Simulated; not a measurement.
Single-point calculation of BSiH3F2

- system: BSiH3F2
- method: RKS wB97X-V/def2-TZVPP

The geometry comes from this level: PBE0-D4/def2-TZVP.

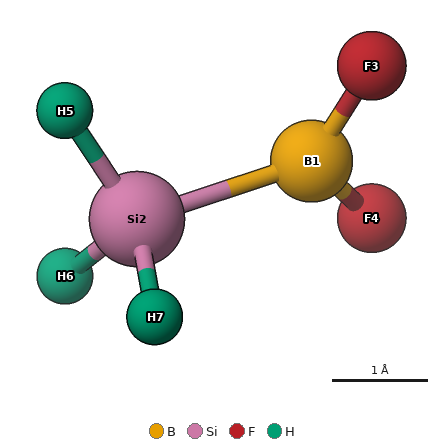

The input geometry (ball-and-stick view, seen at an oblique angle; atoms are numbered from 1 in the order of the input).

Input file:
```yaml
crystal:
  periodic: [false, false, false]
  atoms:
    - {symbol: B, position_ang: [-0.622644, -0.690313, -0.284980]}
    - {symbol: Si, position_ang: [1.179874, -0.999360, 0.606776]}
    - {symbol: F, position_ang: [-0.748842, -0.625419, -1.596753]}
    - {symbol: F, position_ang: [-1.734288, -0.567107, 0.414977]}
    - {symbol: H, position_ang: [2.274092, -0.439440, -0.226641]}
    - {symbol: H, position_ang: [1.204683, -0.379608, 1.956100]}
    - {symbol: H, position_ang: [1.384713, -2.466639, 0.747303]}
basis:
  gaussian: {orbitals: def2-TZVPP}
hamiltonian: {xc: {name: wB97X-V}}
```

Run as:
```bash
dft run in.yaml --threads 8 --pin off --events-out ev --progress --plain --max-ram 19148MiB
```

What the program printed:
```
Functional definition: wB97X-V
  name "wB97X-V"
  cite "Mardirossian & Head-Gordon, Phys. Chem. Chem. Phys. 16, 9904 (2014) doi:10.1039/C3CP54374A"
  cite "Becke, J. Chem. Phys. 107, 8554 (1997) doi:10.1063/1.475007"
  cite "Vydrov & Van Voorhis, J. Chem. Phys. 133, 244103 (2010) doi:10.1063/1.3521275"
  parameter omega = 0.3/bohr
  parameter cx = 0.167
  parameter cx1 = 0.603
  parameter cx2 = 1.194
  parameter css0 = 0.556
  parameter css1 = -0.257
  parameter cos0 = 1.219
  parameter cos1 = -1.850
  parameter b = 6.0
  parameter c = 0.01
  exchange = spin_sum(e_x_unif_sr(omega)*poly(b97_u_x, 1 - cx, cx1, cx2)) + cx*exact_x_sr(omega) + exact_x_lr(omega)
  correlation = spin_sum(e_c_pw_same_spin*poly(b97_u_same, css0, css1))
      + integral(e_c_pw_opposite_spin*poly(b97_u_opposite, cos0, cos1)) + vv10(b, c)
949 factors; their error is unknown
215 factors; integrals over basis functions are off by at most 1.0e-5 eV
mean field evaluation 1: about -14036.7776 eV, gradient 3.8e1 eV
mean field evaluation 2: about -14036.8494 eV, gradient 4.2e1 eV
mean field evaluation 4: about -14039.0075 eV, gradient 2.8e-1 eV
mean field evaluation 8: about -14039.0326 eV, gradient 1.8e-1 eV
mean field evaluation 16: about -14039.0327 eV, gradient 6.1e-5 eV
mean field -14039.03269404 eV, -515.9249355077 hartree, gradient 6.1e-5 eV, S^2 0.000000; 0 other end points of the search recorded, 0 dependent functions left out
reference -14039.03269194 eV, -515.9249354306 hartree; 20, 20 occupied and 157, 157 virtual orbitals, 949 factors
Total energy: -14039.03269194 eV, -515.9249354306 hartree
```

Key numbers:

```tsv
quantity	value
outcome	converged
total energy	−14039.0327 eV
SCF solution under orbital rotations	stable
hardware	8 threads of Intel Xeon, 31 GiB of memory available, shared host
wall time	1.3 s (CPU time 8.1 s)
peak memory	0.5 GiB
```
